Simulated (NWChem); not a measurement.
# r2SCAN/def2-TZVPP run of CuF (fluorocopper)

Wanted: energy and gradient of CuF (fluorocopper). 

The calculation is run with NWChem 7.3.0.

8 further runs of the same task are left out: 2 that didn't finish, 6 set aside as unsound or not needed. Runs told in other sessions of the task aren't counted.

**Experimental background.**

From NIST CCCBDB, for the gas: dipole moment 5.77 D.

The runs below are set against these values where they give the same quantity.

**1. The structure to begin with**

CuF has 2 atoms, charge 0, and is taken as a singlet. As SMILES, `[F][Cu]`. Geometry: relaxed at PBE0-D4/def2-TZVP.

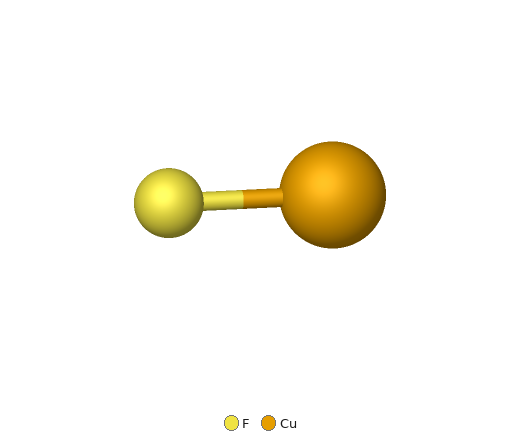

Viewed from a chosen angle; fluorine yellow, copper amber.

**2. Energy and forces at r2SCAN/def2-TZVPP**

cuf.nw reads:

```
start cuf
memory total 2200 mb
geometry units angstroms noautosym nocenter noautoz
   F     0.751010   -0.268940    0.377080
   Cu   -0.751010    0.268940   -0.377080
end
basis "ao basis" spherical bse
   * library def2-TZVPP
end
dft
   xc r2scan
   grid fine
   convergence energy 1e-08
   iterations 100
   mulliken
   print medium
end
task dft gradient
```

Started as:

```bash
nwchem cuf.nw > cuf.out
```

Output:

```text
[...]
          Wavefunction type:  closed shell.
          No. of atoms     :     2
          No. of electrons :    38
[...]
          Charge           :     0
          Spin multiplicity:     1
[...]
          AO basis - number of functions:    95
[...]
              XC Information
              --------------
                      r^2SCAN Method XC Functional
               r^2SCAN metaGGA Exchange Functional  1.000
                     r^2SCAN Correlation Potential  1.000
[...]
 d= 0,ls=0.0,diis     1  -1740.1376369003 -1.82D+03  4.22D-02  3.14D+00     2.1
[...]
 d= 0,ls=0.5,diis    58  -1740.3493076713 -9.36D-09  8.26D-07  2.37D-07    77.8
         Total DFT energy =    -1740.349307678069
      One electron energy =    -2583.357605482513
           Coulomb energy =      842.370335905977
    Exchange-Corr. energy =      -77.627988705657
 Nuclear repulsion energy =       78.265950604125
[...]
      Total Density - Mulliken Population Analysis
     ---------------------------------------------
    Atom       Charge   Shell Charges
 -----------   ------   -------------------------------------------------------
    1 F    9     9.52   0.77  1.20  0.62  0.95  0.43  2.25  2.12  1.17  0.00  0.01  0.00
    2 Cu  29    28.48   2.00  2.00  1.21  0.78  0.46  0.01  5.98  4.82  1.19  0.07  0.10  5.47  3.04  1.22  0.12  0.00  0.00  0.00
[...]
  wavefunction    = closed shell
                         DFT ENERGY GRADIENTS
    atom               coordinates                        gradient
                 x          y          z           x          y          z
   1 F       1.419203  -0.508223   0.712578    0.006892  -0.002468   0.003461
   2 Cu     -1.419203   0.508223  -0.712578   -0.006892   0.002468  -0.003461
[...]
```

Run time: 84 s. Hardware: 1 thread of Intel Xeon 6975P-C (Granite Rapids), shared host; peak memory 0.14 GiB.

**3. What came out**

At r2SCAN/def2-TZVPP:

| quantity | value |
| --- | --- |
| total energy | -1740.34931 Eh |
| dipole moment | 4.90 D |
| HOMO energy | -6.01 eV |
| LUMO energy | -3.73 eV |
| HOMO–LUMO gap | 2.28 eV |
| largest force on an atom | 0.416 eV/Å |

The run may have ended on a state above the lowest. The largest force is 0.42 eV/Å: the shape isn't a stationary point for this species at this level. The SCF solution is unstable: a lower one exists. Experiment gives 5.77 D for the dipole moment (NIST CCCBDB), so the computed value is 0.87 D (15 %) too low.
